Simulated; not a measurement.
# Counting the atoms in a cell of RuAs₂

RuAs₂ (space group Pnnm, No. 58), a = 5.424 Å, b = 6.186 Å and c = 2.988 Å. This is the relaxed structure, by r²SCAN with rVV10 dispersion.

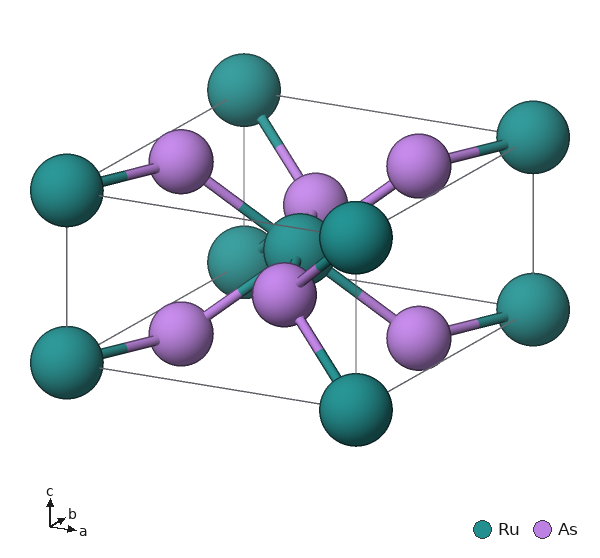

An atom on a face belongs half to this cell, one on an edge a quarter and one at a corner an eighth, since the neighbouring cells share it. That gives:

| element | place | drawn | share of each | atoms |
| --- | --- | --- | --- | --- |
| Ru | at a corner | 8 | 1/8 | 1 |
| Ru | inside | 1 | 1 | 1 |
| As | on a face | 4 | 1/2 | 2 |
| As | inside | 2 | 1 | 2 |

So the cell holds 2 Ru and 4 As, which is two formula units of RuAs₂.

Its volume is 100.26 Å³ and the atoms in it weigh 501.83 u, so the density is 501.83 × 1.6605 / 100.26 = 8.31 g/cm³.

Measured cost: 1.8 min on 4 threads of Arm Neoverse V2, shared host (cell relaxation, r2SCAN+rVV10, As2Ru, 6 atoms, k-mesh 6×6×10, cutoff 500 eV).
